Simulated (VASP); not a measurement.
# InAs: structure and properties in VASP, part 2 of 3

What structure does InAs take at this level, and what are its properties? Left out of this account: 1 further run (core levels: core levels are not valid at this level). The start is a cell from a database of measured crystal structures.

VASP 6.6.1; r2SCAN; plane waves and PAW (In_d, As).

So far, gap on the k-mesh (eV): step 2 (full relaxation (r2SCAN)) 0.0850; step 3 (second relaxation) 0.0851. The relaxed cell has a = 6.106 Å (conventional setting).

The database entry behind the starting cell differs from later determinations by our own check (about 0.4 % short), so it need not match the best structure at ambient conditions.

### 4. Single point with fields (r2SCAN)

The relaxed cell gets a fresh self-consistent run, on a basis set for its own volume, to fix the density and to check the remaining stress.

File INCAR:

```
SYSTEM = InAs
PREC = Accurate
ENCUT = 400
EDIFF = 1E-06
NELM = 100
ISMEAR = 0
SIGMA = 0.05
LREAL = .FALSE.
ALGO = Normal
METAGGA = R2SCAN
LASPH = .TRUE.
NBANDS = 15
LORBIT = 11
LWAVE = .FALSE.
LCHARG = .TRUE.
ISIF = 2
LELF = .TRUE.
LVHAR = .TRUE.
```

File POSCAR:

```
InAs
1.0
    0.0000000000      3.0532324213      3.0532324213
    3.0532324213      0.0000000000      3.0532324213
    3.0532324213      3.0532324213      0.0000000000
In As
1 1
Direct
    0.0000000000      0.0000000000      0.0000000000
    0.2500000000      0.2500000000      0.2500000000
```

File KPOINTS:

```
Automatic mesh
0
Gamma
6 6 6
0 0 0
```

Potentials, in the order of the species: In_d and As (PBE family, release 64).

Run with:

```
$ mpirun -np 2 vasp_std
```

Log:

```text
[banner, memory and clock lines left out]
running    2 mpi-ranks, on    1 nodes
 distrk:  each k-point on    2 cores,    1 groups
 distr:  one band on    1 cores,    2 groups

 POSCAR found type information on POSCAR InAs
 POSCAR found :  2 types and       2 ions
 [... a notice as in an earlier step ...]

 LDA part: xc-table for (None), standard interpolation
|                                                                             |
|           W    W    AA    RRRRR   N    N  II  N    N   GGGG   !!!           |
|           W    W   A  A   R    R  NN   N  II  NN   N  G    G  !!!           |
|           W    W  A    A  R    R  N N  N  II  N N  N  G       !!!           |
|           W WW W  AAAAAA  RRRRR   N  N N  II  N  N N  G  GGG   !            |
|           WW  WW  A    A  R   R   N   NN  II  N   NN  G    G                |
|           W    W  A    A  R    R  N    N  II  N    N   GGGG   !!!           |
|                                                                             |
|     The number of bands has been changed from the values supplied in        |
|     The orbitals not found in the WAVECAR file will be initialized with     |
|     random numbers, which is usually adequate. For correlated               |
|     calculations, however, you should redo the groundstate calculation.     |
|     I found NBANDS = 15. Now, NBANDS = 16.                                  |
|                                                                             |

 POSCAR, INCAR and KPOINTS ok, starting setup
 FFT: planning ... GRIDC
 FFT: planning ... GRID_SOFT
 FFT: planning ... GRID
 WAVECAR not read
 entering main loop
       N       E                     dE             d eps       ncg     rms          rms(c)
DAV:   1     0.767498677202E+02    0.76750E+02   -0.73368E+03   512   0.104E+03
DAV:   2    -0.344015990572E+02   -0.11115E+03   -0.10752E+03   608   0.271E+02
DAV:   3    -0.412523824576E+02   -0.68508E+01   -0.68338E+01   608   0.706E+01
DAV:   4    -0.414376882867E+02   -0.18531E+00   -0.18521E+00   744   0.131E+01
DAV:   5    -0.414456184538E+02   -0.79302E-02   -0.79301E-02   664   0.215E+00    0.593E+00
DAV:   6    -0.380513992045E+02    0.33942E+01   -0.15111E+00   664   0.264E+01    0.292E+00
DAV:   7    -0.380341425375E+02    0.17257E-01   -0.21624E-01   552   0.348E+00    0.177E+00
DAV:   8    -0.380418951019E+02   -0.77526E-02   -0.18368E-02   744   0.115E+00    0.700E-01
DAV:   9    -0.380432979044E+02   -0.14028E-02   -0.17872E-03   696   0.328E-01    0.196E-01
DAV:  10    -0.380433292522E+02   -0.31348E-04   -0.18943E-04   704   0.133E-01    0.174E-01
DAV:  11    -0.380433642799E+02   -0.35028E-04   -0.76722E-05   576   0.124E-01    0.451E-02
DAV:  12    -0.380433554643E+02    0.88156E-05   -0.19108E-05   704   0.373E-02    0.445E-02
DAV:  13    -0.380433554974E+02   -0.33074E-07   -0.33972E-06   616   0.123E-02
   1 F= -.38043355E+02 E0= -.38043250E+02  d E =-.210932E-03
```

Wall time 23 s (2 MPI ranks of Intel Xeon Platinum 8259CL at 2.50GHz (Skylake/Cascade Lake), shared host); peak memory 0.26 GiB.

From OUTCAR (step 4):

```text
The static configuration has the point symmetry T_d .

 Found     16 irreducible k-points:

   k-points           NKPTS =     16   k-points in BZ     NKDIM =     16   number of bands    NBANDS=     16

   NELECT =      18.0000    total number of electrons

 E-fermi :   4.0394

 k-point     1 :       0.0000    0.0000    0.0000
  band No.  band energies     occupation
    ...
      5     -10.6838      2.00000
      6      -8.1231      2.00000
      7       3.9854      1.87331
      8       3.9854      1.87327
      9       3.9854      1.87327
     10       4.0704      0.38016
     11       8.2384      0.00000
     12       8.2384      0.00000
     13       8.2384      0.00000
     14      11.9354      0.00000
    ...

 k-point     2 :       0.1667    0.0000    0.0000
  band No.  band energies     occupation
    ...
      5     -10.6837      2.00000
      6      -7.8408      2.00000
      7       1.5484      2.00000
      8       3.6810      2.00000
      9       3.6810      2.00000
     10       5.4846      0.00000
     11       8.6245      0.00000
     12       8.6799      0.00000
     13       8.6799      0.00000
     14      13.0264      0.00000
    ...

  Total        0.0232945      0.0232945      0.0232945      0.0000000      0.0000000      0.0000000
  in kB        0.6556237      0.6556237      0.6556237      0.0000000      0.0000000      0.0000000
  external PRESSURE =       0.6556237 kB  Pullay stress =       0.0000000 kB

 POSITION                                       TOTAL-FORCE (eV/Angst)
 -----------------------------------------------------------------------------------
      0.00000      0.00000      0.00000        -0.000000     -0.000000     -0.000000
      1.52662      1.52662      1.52662         0.000000      0.000000      0.000000
 -----------------------------------------------------------------------------------
    total drift:                                0.000015      0.000015      0.000015

  FREE ENERGIE OF THE ION-ELECTRON SYSTEM (eV)
  ---------------------------------------------------
  free  energy   TOTEN  =       -38.0433554974 eV

  energy  without entropy=      -38.0431445655  energy(sigma->0) =      -38.04325003

[... 8 parts as in an earlier step ...]

[... 5 further parts left out ...]
```

Numbers from this step:

- SCF cycles: 13
- bands: 16
- Fermi energy: 4.039 eV
- pressure: 0.06556 GPa
- gap on the k-mesh: 0.08500 eV
- least direct gap on the k-mesh: 0.08500 eV

Valence electrons inside each PAW sphere by angular momentum. Sphere charges, by row:

```tsv
atom	s (e)	p (e)	d (e)	tot (e)
In1	0.831	0.736	9.888	11.46
As2	1.212	1.603	0.021	2.836
```

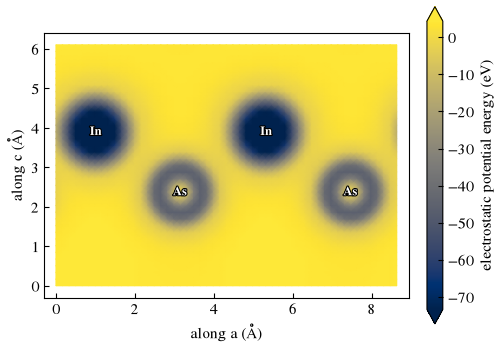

Electrostatic potential energy in the ac plane of a cell with a along [110], b along [-110] and c along [001] of the cube at fractional y = 0.000, with atoms of In and As within 0.2 Å of it. With pseudopotentials it is smooth inside the atoms' cores, unlike the true potential. The map starts off the cell's origin, so that atoms lie inside it.

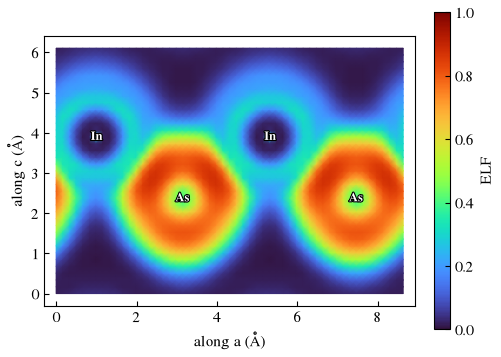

ELF in the ac plane of a cell with a along [110], b along [-110] and c along [001] of the cube at fractional y = 0.000, with atoms of In and As within 0.2 Å of it. It is the smooth field of the valence electrons, not physical close to the nuclei. The map starts off the cell's origin, so that atoms lie inside it.

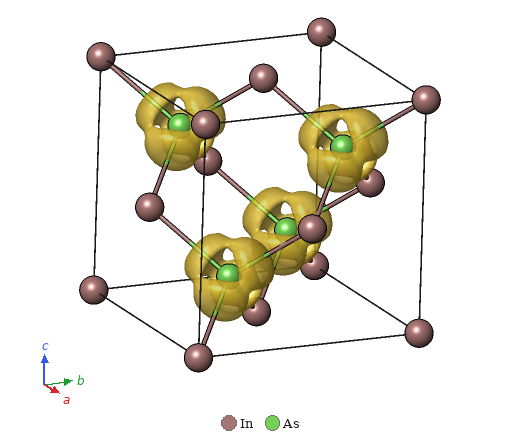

Surface of ELF = 0.8. Bonds to atoms that aren't drawn are left out.

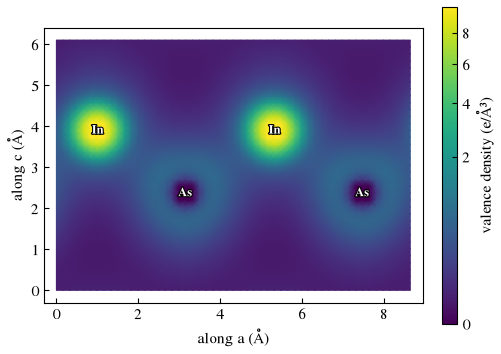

Valence density in the ac plane of a cell with a along [110], b along [-110] and c along [001] of the cube at fractional y = 0.000, with atoms of In and As within 0.2 Å of it. It is the smooth field of the valence electrons, not physical close to the nuclei. The map starts off the cell's origin, so that atoms lie inside it. The colour scale is stretched toward low values.

In this run the pressure is 0.07 GPa, small enough to go on.

### 5. Band structure (r2SCAN)

The mesh alone shows little of the dispersion and can miss band extrema, so KPOINTS_OPT adds a path through the symmetry points after the self-consistent cycle.

File INCAR:

```
SYSTEM = InAs
PREC = Accurate
ENCUT = 400
EDIFF = 1E-06
NELM = 100
ISMEAR = 0
SIGMA = 0.05
LREAL = .FALSE.
ALGO = Normal
METAGGA = R2SCAN
LASPH = .TRUE.
NBANDS = 21
LORBIT = 11
LWAVE = .FALSE.
LCHARG = .FALSE.
KPAR = 2
```

POSCAR is that of step 4.

KPOINTS is that of step 4.

File KPOINTS_OPT:

```
Line mode
16
Line-mode
Reciprocal
  0.00000000   0.00000000   0.00000000 GAMMA
  0.50000000   0.00000000   0.50000000 X

  0.50000000   0.00000000   0.50000000 X
  0.50000000   0.25000000   0.75000000 W

  0.50000000   0.25000000   0.75000000 W
  0.37500000   0.37500000   0.75000000 K

  0.37500000   0.37500000   0.75000000 K
  0.00000000   0.00000000   0.00000000 GAMMA

  0.00000000   0.00000000   0.00000000 GAMMA
  0.50000000   0.50000000   0.50000000 L

  0.50000000   0.50000000   0.50000000 L
  0.62500000   0.25000000   0.62500000 U

  0.62500000   0.25000000   0.62500000 U
  0.50000000   0.25000000   0.75000000 W

  0.50000000   0.25000000   0.75000000 W
  0.50000000   0.50000000   0.50000000 L

  0.50000000   0.50000000   0.50000000 L
  0.37500000   0.37500000   0.75000000 K

  0.62500000   0.25000000   0.62500000 U
  0.50000000   0.00000000   0.50000000 X
```

Run with:

```
$ mpirun -np 2 vasp_std
```

Log:

```text
[... set-up lines as in an earlier step ...]
 entering main loop
       N       E                     dE             d eps       ncg     rms          rms(c)
DAV:   1     0.892322347229E+02    0.89232E+02   -0.67553E+03   708   0.778E+02
DAV:   2    -0.311849880525E+02   -0.12042E+03   -0.11221E+03   720   0.246E+02
DAV:   3    -0.411432632455E+02   -0.99583E+01   -0.98711E+01   788   0.691E+01
DAV:   4    -0.414276356936E+02   -0.28437E+00   -0.28411E+00   839   0.116E+01
DAV:   5    -0.414455033231E+02   -0.17868E-01   -0.17866E-01  1015   0.264E+00    0.594E+00
DAV:   6    -0.380516369231E+02    0.33939E+01   -0.12950E+00   839   0.201E+01    0.292E+00
DAV:   7    -0.380342937261E+02    0.17343E-01   -0.18752E-01   750   0.265E+00    0.177E+00
DAV:   8    -0.380419134810E+02   -0.76198E-02   -0.17420E-02   810   0.868E-01    0.698E-01
DAV:   9    -0.380432929953E+02   -0.13795E-02   -0.15726E-03   786   0.249E-01    0.201E-01
DAV:  10    -0.380433301786E+02   -0.37183E-04   -0.17453E-04   945   0.104E-01    0.169E-01
DAV:  11    -0.380433591654E+02   -0.28987E-04   -0.66481E-05   722   0.877E-02    0.378E-02
DAV:  12    -0.380433554489E+02    0.37165E-05   -0.85305E-06   845   0.195E-02    0.323E-02
DAV:  13    -0.380433555484E+02   -0.99439E-07   -0.13767E-06   747   0.965E-03
   1 F= -.38043356E+02 E0= -.38043250E+02  d E =-.210973E-03
 Start KPOINTS_OPT (optional k-point list driver)
k-point batch [1-16\160]
       N       E                     dE             ncg
DAV:   1     0.367399086519E+03   -0.37789E+04      705
DAV:   2    -0.158688199026E+04   -0.19543E+04      712
DAV:   3    -0.175654282116E+04   -0.16966E+03      784
DAV:   4    -0.176112169508E+04   -0.45789E+01      881
DAV:   5    -0.176134362513E+04   -0.22193E+00      977
DAV:   6    -0.176134826798E+04   -0.46428E-02      905
DAV:   7    -0.176134840424E+04   -0.13626E-03      991
DAV:   8    -0.176134840556E+04   -0.13195E-05      715
DAV:   9    -0.176134840563E+04   -0.75727E-07      521
[...]
k-point batch [145-160\160]
       N       E                     dE             ncg
DAV:   1     0.241862785943E+03   -0.82749E+04      685
DAV:   2    -0.169547527695E+04   -0.19373E+04      692
DAV:   3    -0.187231581217E+04   -0.17684E+03      837
DAV:   4    -0.187721599497E+04   -0.49002E+01      816
DAV:   5    -0.187748119071E+04   -0.26520E+00      977
DAV:   6    -0.187748641646E+04   -0.52258E-02      856
DAV:   7    -0.187748658968E+04   -0.17322E-03     1019
DAV:   8    -0.187748659149E+04   -0.18098E-05      739
DAV:   9    -0.187748659157E+04   -0.76554E-07      517
```

Run time: 1.9 min. Hardware: 2 MPI ranks; peak memory 0.32 GiB; 3.4 min of CPU time.

OUTCAR, selected parts (step 5):

```text
   k-points           NKPTS =     16   k-points in BZ     NKDIM =     16   number of bands    NBANDS=     21

   NELECT =      18.0000    total number of electrons

 E-fermi :   4.0395

 k-point     1 :       0.0000    0.0000    0.0000
  band No.  band energies     occupation
    ...
      5     -10.6835      2.00000
      6      -8.1229      2.00000
      7       3.9855      1.87327
      8       3.9855      1.87323
      9       3.9855      1.87323
     10       4.0706      0.38026
     11       8.2385      0.00000
     12       8.2385      0.00000
     13       8.2385      0.00000
     14      11.9354      0.00000
    ...

  Total        0.0179134      0.0179134      0.0179134      0.0000000     -0.0000000     -0.0000000
  in kB        0.5041736      0.5041736      0.5041736      0.0000000     -0.0000000     -0.0000000
  external PRESSURE =       0.5041736 kB  Pullay stress =       0.0000000 kB

 POSITION                                       TOTAL-FORCE (eV/Angst)
 -----------------------------------------------------------------------------------
      0.00000      0.00000      0.00000         0.000000     -0.000000     -0.000000
      1.52662      1.52662      1.52662        -0.000000      0.000000      0.000000
 -----------------------------------------------------------------------------------
    total drift:                                0.000015      0.000015      0.000015

  FREE ENERGIE OF THE ION-ELECTRON SYSTEM (eV)
  ---------------------------------------------------
  free  energy   TOTEN  =       -38.0433555484 eV

  energy  without entropy=      -38.0431445756  energy(sigma->0) =      -38.04325006

[... 7 parts as in an earlier step ...]

[... 9 further parts left out ...]
```

Spin-orbit coupling is off here; with elements this heavy it splits and shifts levels by tenths of an eV or more.

This step gave:

```yaml
bands: 21
fermi_energy: 4.040 eV
pressure: 0.05042 GPa
least_gap_on_mesh_and_path: 0.08460 eV
least_direct_gap_on_mesh_and_path: 0.08490 eV
```

The electronic bands at the labelled points (eV, zero at the valence-band top; v1 is the highest filled band, c1 the lowest empty one):

```tsv
point	v3	v2	v1	c1	c2	c3	c4
Γ	0.00	0.00	0.00	0.08	4.25	4.25	4.25
X	-5.81	-2.30	-2.30	1.87	2.34	9.63	9.73
W	-5.67	-2.91	-2.81	4.47	4.57	5.41	6.48
K	-5.67	-3.22	-1.92	2.42	4.56	7.73	7.81
Γ	0.00	0.00	0.00	0.08	4.25	4.25	4.25
L	-5.73	-0.97	-0.97	1.25	5.02	5.02	7.24
U	-5.67	-3.22	-1.92	2.42	4.56	7.73	7.81
W	-5.67	-2.91	-2.81	4.47	4.57	5.41	6.48
L	-5.73	-0.97	-0.97	1.25	5.02	5.02	7.24
K	-5.67	-3.22	-1.92	2.42	4.56	7.73	7.81
jump to U	-5.67	-3.22	-1.92	2.42	4.56	7.73	7.81
X	-5.81	-2.30	-2.30	1.87	2.34	9.63	9.73
```

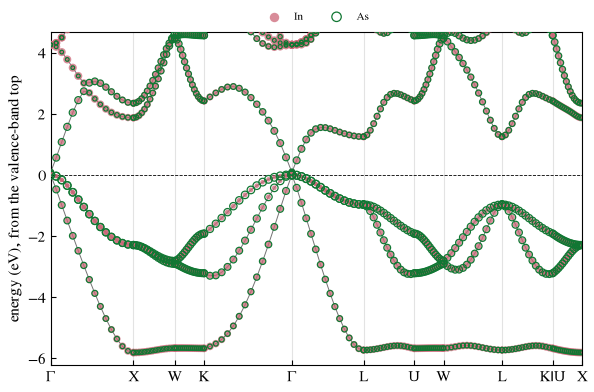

Electronic bands along the path; dots are coloured as in the legend, and their area grows with the weight.

The path finds the gap of the mesh within 0.02 eV, so the mesh comes close to both band edges.

### 6. Density of states (r2SCAN)

A density of states needs more k-points than a total energy; ISMEAR = -5 takes tetrahedra, and LORBIT projects the states on the PAW spheres. The mesh is finer than in the run before.

Edit INCAR of step 5 so:

```diff
@@ -5,3 +5,3 @@
 NELM = 100
-ISMEAR = 0
+ISMEAR = -5
 SIGMA = 0.05
@@ -16 +16,2 @@
 KPAR = 2
+NEDOS = 2001
```

POSCAR is that of step 5.

File KPOINTS:

```
Automatic mesh
0
Gamma
8 8 8
0 0 0
```

Run with:

```
$ mpirun -np 2 vasp_std
```

Log:

```text
[... set-up lines as in an earlier step ...]
 entering main loop
       N       E                     dE             d eps       ncg     rms          rms(c)
DAV:   1     0.917168782757E+02    0.91717E+02   -0.67390E+03  1243   0.773E+02
DAV:   2    -0.305580876370E+02   -0.12227E+03   -0.11497E+03  1278   0.249E+02
DAV:   3    -0.411329566581E+02   -0.10575E+02   -0.10478E+02  1438   0.709E+01
DAV:   4    -0.414405232075E+02   -0.30757E+00   -0.30732E+00  1493   0.120E+01
DAV:   5    -0.414569687238E+02   -0.16446E-01   -0.16444E-01  1752   0.247E+00    0.595E+00
DAV:   6    -0.380648978041E+02    0.33921E+01   -0.12904E+00  1541   0.201E+01    0.291E+00
DAV:   7    -0.380478925577E+02    0.17005E-01   -0.18581E-01  1426   0.266E+00    0.177E+00
DAV:   8    -0.380555829860E+02   -0.76904E-02   -0.17700E-02  1463   0.867E-01    0.696E-01
DAV:   9    -0.380568785336E+02   -0.12955E-02   -0.15691E-03  1497   0.249E-01    0.209E-01
DAV:  10    -0.380569144762E+02   -0.35943E-04   -0.16383E-04  1693   0.970E-02    0.168E-01
DAV:  11    -0.380569409754E+02   -0.26499E-04   -0.62302E-05  1358   0.892E-02    0.225E-02
DAV:  12    -0.380569383159E+02    0.26595E-05   -0.79891E-06  1533   0.186E-02    0.246E-02
DAV:  13    -0.380569385144E+02   -0.19848E-06   -0.14568E-06  1386   0.123E-02
   1 F= -.38056939E+02 E0= -.38056939E+02  d E =0.000000E+00
```

Run time: 40 s. Hardware: 2 MPI ranks; peak memory 0.32 GiB; 71 s of CPU time.

Parts of OUTCAR (step 6):

```text
   k-points           NKPTS =     29   k-points in BZ     NKDIM =     29   number of bands    NBANDS=     21

   NELECT =      18.0000    total number of electrons

 E-fermi :   3.9956

 k-point     1 :       0.0000    0.0000    0.0000
  band No.  band energies     occupation
    ...
      5     -10.6813      2.00000
      6      -8.1290      2.00000
      7       3.9800      2.00000
      8       3.9800      2.00000
      9       3.9800      2.00000
     10       4.0667      0.00000
     11       8.2366      0.00000
     12       8.2366      0.00000
     13       8.2366      0.00000
     14      11.9357      0.00000
    ...

  Total        0.0098613      0.0098613      0.0098613      0.0000000     -0.0000000      0.0000000
  in kB        0.2775464      0.2775464      0.2775464      0.0000000     -0.0000000      0.0000000
  external PRESSURE =       0.2775464 kB  Pullay stress =       0.0000000 kB

 POSITION                                       TOTAL-FORCE (eV/Angst)
 -----------------------------------------------------------------------------------
      0.00000      0.00000      0.00000        -0.000000     -0.000000      0.000000
      1.52662      1.52662      1.52662         0.000000      0.000000     -0.000000
 -----------------------------------------------------------------------------------
    total drift:                                0.000015      0.000015      0.000015

  FREE ENERGIE OF THE ION-ELECTRON SYSTEM (eV)
  ---------------------------------------------------
  free  energy   TOTEN  =       -38.0569385144 eV

  energy  without entropy=      -38.0569385144  energy(sigma->0) =      -38.05693851

[... 6 parts as in an earlier step ...]

[... 10 further parts left out ...]
```

Numbers from this step:

```
irreducible k-points           : 29
free energy (TOTEN)            : -38.06 eV
Fermi energy                   : 3.996 eV
pressure                       : 0.02775 GPa
gap on the k-mesh              : 0.0867 eV
least direct gap on the k-mesh : 0.0867 eV
```

The density of states has structure finer than the step of the table below, so its rows give means over 1 eV, whole bins alone (the curve runs from -12.0 to 8.04 eV). Peaks (eV: height): total -10.2: 2.62, -5.6: 4.40, 4.6: 2.34, 5.6: 2.17; As p -5.6: 0.675, -3.0: 0.452, -2.1: 0.62, 7.2: 0.338; In p -2.1: 0.334, 4.7: 0.348, 5.6: 0.446, 7.2: 0.309; In s -5.6: 1.65, 2.6: 0.286; As s -10.2: 1.47.

States under -12.0 eV and over 8.0 eV are left out. Density of states against energy, zero at the valence-band top; means over each step; values in states/eV/cell:

```tsv
energy (eV)	total	As p	In p	In s	As s	In d
-11	1.01	0.00328	0.0267	0.0792	0.510	0.0551
-10	0.824	0.00121	0.0337	0.0223	0.453	0.0580
-9	0	0	0	0	0	0
-8	0	0	0	0	0	0
-7	0	0	0	0	0	0
-6	0.602	0.0919	0.0119	0.233	0.0115	0.00271
-5	0.949	0.149	0.0318	0.317	0.0452	0.00937
-4	0.268	0.0452	0.0121	0.0712	0.0253	0.00569
-3	1.01	0.257	0.147	0.0409	0.0171	0.0149
-2	1.76	0.533	0.276	0.0310	0.0124	0.0320
-1	1.26	0.451	0.178	0.00822	0.00328	0.0384
0	0.119	0.0483	0.0124	2.5e-4	1.4e-4	0.00559
1	0.0244	0.00342	0.00138	0.00570	0.00393	2.6e-4
2	0.664	0.0832	0.0604	0.115	0.0602	0.0131
3	1.52	0.199	0.140	0.216	0.0783	0.0428
4	0.885	0.111	0.129	0.0641	0.0191	0.0264
5	1.50	0.168	0.286	0.0401	0.0140	0.0504
6	1.57	0.181	0.308	0.0226	0.0247	0.0557
7	1.12	0.166	0.200	0.0134	0.0185	0.0454
```

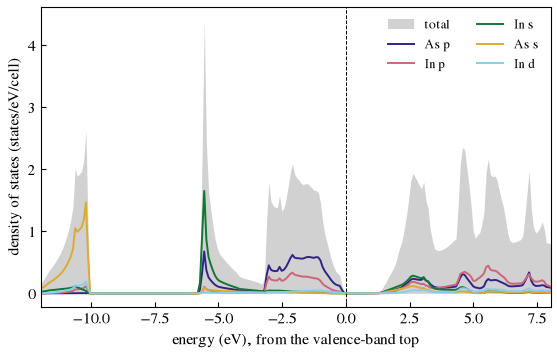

Density of states, plotted against energy.

The gap on this mesh is 0.09 eV. In the top eV of the valence band the largest shares in the PAW spheres are As p 38 % and In p 13 %; in the lowest eV of the conduction band, In s 25 %, As s 19 % and As p 15 %. The rest lies in smaller channels or between the spheres.

[end of part 2 of 3]

[Lines on the potential files, build, host, timing and source positions are cut from VASP's logs without a mark.]

[Logs are printed without paths, hosts, clocks, repeated set-up lines and the standing remarks that a program may print on its own settings, such as how far it seeks lower states.]

[Hosts, paths, dates, database ids (printed as entryN), source tags and the programs' standing remarks are cut or masked in the printed files.]

[A measured line is paired with the nearest computed mode of its activity, which favours agreement.]

[In band tables of VASP the shares of atoms and orbitals are scaled to a sum of 1 inside the atoms' spheres.]
